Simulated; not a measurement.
# Formation energy of Ni_Al in Al₂O₃

Ni on an Al site (Ni_Al) in Al₂O₃ (R3̄c), in a supercell of 80 atoms. The total energies were computed with PBEsol. Formation energies are given with chemical potentials of the pure elements. For Al that is the Al-rich limit. Other conditions shift all charge states alike, by an amount that depends on the compounds of Ni too. The solid line is the lowest formation energy, dotted lines continue each charge state, and the slope is the charge.

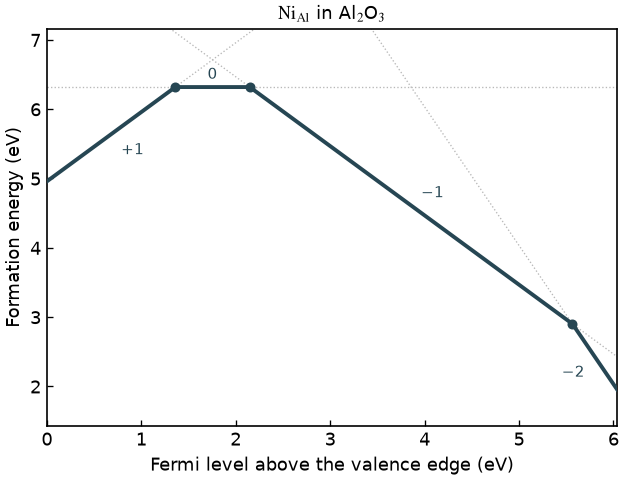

## Exercises

1. Which charge state is the lowest with the Fermi level 1.2 eV above the valence edge, and what does the defect cost there?
2. Where is the level ε(+1/0)?
3. Does it act as a donor or an acceptor when the Fermi level is in the middle of the gap?

## Answers

1. +1, at 6.16 eV.
2. 1.36 eV above the valence edge, which is 4.68 eV below the conduction edge.
3. As an acceptor: it is negatively charged.

Charge states from +1 to −2 were run. Charged states carry corrections for the periodic images and the potential's zero, of up to 0.75 eV. PBEsol gives a gap of 6.04 eV, probably less than the measured one, and it can misplace deep levels by an eV or more. Ni is taken from the pure element. If one of its compounds is more stable under these conditions, the defect costs more, by the same amount in every charge state.

Wall times in the study that this comes from, which may hold more runs than are used here, all on 4 threads of Arm Neoverse V1, shared host:

| run | level | formula | atoms | charge | k-mesh | cutoff | runs | wall time |
| --- | --- | --- | --- | --- | --- | --- | --- | --- |
| relaxation of atoms | PBEsol, spin-polarised | Al31NiO48 | 80 | -2 to +1 | 1×1×1 | 420 eV | 6 | 1.9 to 7.5 min each |
| relaxation of atoms | PBEsol | Al31NiO48 | 80 | -1 to +1 | 1×1×1 | 420 eV | 2 | 63 s to 2 min each |
| relaxation of atoms and bands | PBEsol | Al2O3 | 10 | 0 | 2×2×2 | 420 eV | 1 | 3 s |
| SCF and fields at the nuclei, from a saved state | PBEsol, spin-polarised | Al31NiO48 | 80 | -2 to +1 | 2×2×2 | 420 eV | 6 | 2.7 to 4.1 min each |
| SCF, from a saved state | PBEsol, spin-polarised | Al31NiO48 | 80 | 0 | 2×2×2 | 420 eV | 6 | 3.8 to 5.1 min each |
| SCF, from a saved state | PBEsol | Al31NiO48 | 80 | -1 to +1 | 2×2×2 | 420 eV | 2 | 71 s to 1.8 min each |
| SCF and bands | PBEsol | Al2O3 | 10 | 0 | 4×4×4 | 420 eV | 1 | 3.2 s |
| place-levels (post-processing) | PBEsol | Al31NiO48 | 80 | 0 | – | – | 1 | 1.1 s |

Each time is that of one step. Some steps read the files of earlier runs, which need not all be listed here.
